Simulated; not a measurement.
# Be2SO3: a trial structure relaxed

Aim: relax a trial structure of Be2SO3 and see where it ends.

Program: an electronic-structure code. Level of theory: DFT PBE, scalar-relativistic, plane waves, PAW. These are calculated values, not measurements.

### 1 The system as given

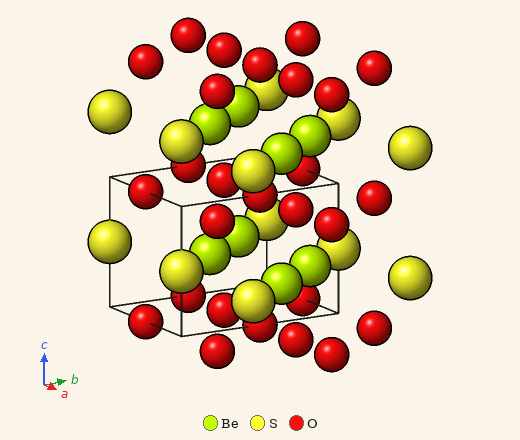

Start, viewed slightly off an axis; beryllium green, sulfur yellow, oxygen red. 2×1×2 cells are drawn. Atoms on the faces are drawn again on the opposite ones.

Coordinates:

```
CELL_PARAMETERS angstrom
5.14935 0.00000 0.00000
-2.57467 4.45947 0.00000
0.00000 0.00000 2.88685
ATOMIC_POSITIONS crystal
Be 0.33333 0.66667 0.50000
Be 0.66667 0.33333 0.50000
S 0.00000 0.00000 0.50000
O 0.00000 0.50000 0.00000
O 0.50000 0.00000 0.00000
O 0.50000 0.50000 0.00000
```

A structure generator made this guess: species swapped into a database cell of ScB2Ir3 (P6/mmm, No. 191), with S on the Sc sites, Be on the B sites and O on the Ir sites. Lengths come from tabulated atomic sizes and are only a guess.

### 2 The guess as it stands, on a coarse mesh

input.yaml reads:

```yaml
crystal:
  lattice:
    - [5.1493499, 0.0, 0.0]
    - [-2.57467495, 4.45946782, 0.0]
    - [0.0, 0.0, 2.88685259]
  atoms:
    - { symbol: Be, position: [0.33333333, 0.66666667, 0.5] }
    - { symbol: Be, position: [0.66666667, 0.33333333, 0.5] }
    - { symbol: S, position: [0.0, 0.0, 0.5] }
    - { symbol: O, position: [0.0, 0.5, 0.0] }
    - { symbol: O, position: [0.5, 0.0, 0.0] }
    - { symbol: O, position: [0.5, 0.5, 0.0] }
basis:
  ecutwfc: 420
kpoints:
  mp_grid: { grid: [6, 6, 6] }
hamiltonian:
  xc: pbe
scf:
  occupations: { method: gaussian, width: 0.1 }
  lower_state_search: "off"
output:
  forces: true
  stress: true
  eigenvalues: true
```

On the command line:

```sh
$ dft run input.yaml --threads 1 --pin off --max-ram 2560MiB --backend cpu --events-out ev --progress --plain --runs-dir out
```

Output, cut to the lines that bear on the results:

```text
Warning: RAYON_NUM_THREADS=1 ignored (pool sized by the plan → 1); use --threads N
[...]
Pseudopotentials: kind: paw
Pseudopotential: Be, paw, valence charge 2, recommended cutoff 420 eV (normal), Be.paw
Pseudopotential: S, paw, valence charge 6, recommended cutoff 420 eV (normal), S.paw
Pseudopotential: O, paw, valence charge 6, recommended cutoff 420 eV (normal), O.paw
Functional definition: PBE
[...]
Crystal: 6 atoms, lattice volume = 66.292 Å³
Basis set: ecut = 420 eV, 1287 PW (Γ), exchange–correlation on 72×72×40 points (8 copies of the dense FFT grid, shifted against one another)
Bands: 20, of which v1, the nominal top of the filled ones, is band 14 counted from 1 (13 counted from 0)
Symmetry: 24 space group operations
[...]
  atom   1  Be    -0.00000000     0.00000000     0.00000000
  atom   2  Be     0.00000000    -0.00000000     0.00000000
  atom   3  S      0.00000000    -0.00000000     0.00000000
  atom   4  O      0.00000000    -0.00000000     0.00000000
  atom   5  O      0.00000000    -0.00000000     0.00000000
  atom   6  O      0.00000000     0.00000000     0.00000000
[...]
--- Stress (GPa, compression-positive) ---
      -12.963341      -0.000000      -0.000000
       -0.000000     -12.963341      -0.000000
       -0.000000      -0.000000     -51.619425
  P = ⅓ Tr σ = -25.8487 GPa (-258.487 kbar)
--- Band table (eV; the first three rows and the last of 28) ---
  k-point 0: bands = ["-13.3487", "-11.7793", "-11.7793", "-7.6810", "-1.1672", "-0.2574", "-0.2574", "2.3665", "3.8362", "3.8362", "3.9499", "3.9499", "4.4459", "5.4849", "5.4849", "6.5601", "8.5734", "10.3802", "10.3802", "14.5504"]
[...]
```

Run time: 4.3 s. Hardware: 1 thread of Intel Xeon at 2.50GHz (Skylake/Cascade Lake), shared host; peak memory 0.35 GiB.

The probe gives pressure -25.8 GPa, largest force 0.00 eV/Å, gap on this mesh none (metal). A guess like this is first relaxed loosely on the coarse mesh.

### 3 Spin check on a coarse mesh

input.yaml: that of step 2 with these lines changed.

```diff
@@ -9,5 +9,5 @@
     - { symbol: S, position: [0.0, 0.0, 0.5] }
-    - { symbol: O, position: [0.0, 0.5, 0.0] }
-    - { symbol: O, position: [0.5, 0.0, 0.0] }
-    - { symbol: O, position: [0.5, 0.5, 0.0] }
+    - { symbol: O, position: [0.0, 0.5, 0.0], spin: 1.0 }
+    - { symbol: O, position: [0.5, 0.0, 0.0], spin: 1.0 }
+    - { symbol: O, position: [0.5, 0.5, 0.0], spin: 1.0 }
 basis:
@@ -25 +25,4 @@
   eigenvalues: true
+  populations: true
+magnetization:
+  spin_polarized: true
```

On the command line:

```sh
$ dft run input.yaml --threads 1 --pin off --max-ram 2560MiB --backend cpu --events-out ev --progress --plain --runs-dir out
```

Output, cut to the lines that bear on the results:

```text
[...]
SCF converged after 24 iterations
Magnetization: 2.8210 μB (15.4105 up, 12.5895 down)
Absolute magnetization: 2.9665 μB (∫|ρ↑−ρ↓|, with the PAW one-centre terms)
Spin contamination: 0.0166 ħ² per cell (⟨S²⟩ above its minimum at these occupations)
[...]
       -0.000000      -0.000000     -47.449359
  P = ⅓ Tr σ = -22.7476 GPa (-227.476 kbar)
--- Band table (eV; the first three rows and the last of 56) ---
[... band rows left out ...]
[...]
--- Löwdin populations: 6 sites ---
  site symbol       q [e]    m [muB]
     0     Be      0.4768    -0.0220
     1     Be      0.4768    -0.0220
     2      S      5.9419     0.9604
     3      O      6.8748     0.6531
     4      O      6.8748     0.6531
     5      O      6.8748     0.6531
  spilling = 0.017148 (of n_electrons = 28.000000)
```

It took 17 s on 1 thread of Intel Xeon at 2.50GHz (Skylake/Cascade Lake), shared host; peak memory 0.39 GiB.

By site:

| atom | moment in the atom's sphere (μB) | Löwdin electrons |
| --- | --- | --- |
| Be1 | -0.02 | 0.48 |
| Be2 | -0.02 | 0.48 |
| S3 | 0.84 | 5.94 |
| O4 | 0.60 | 6.87 |
| O5 | 0.60 | 6.87 |
| O6 | 0.60 | 6.87 |

The Löwdin counts miss 0.48 of the 28 electrons, which the atomic orbitals do not span, so they are no charges.

The same cell is solved with trial moments on O. The largest site moment that stays is 0.84 μB and the cell's total 2.82 μB. The workflow keeps spin only above 0.25 μB on a site, so spin is kept from here on.

[end of part 1 of 4]
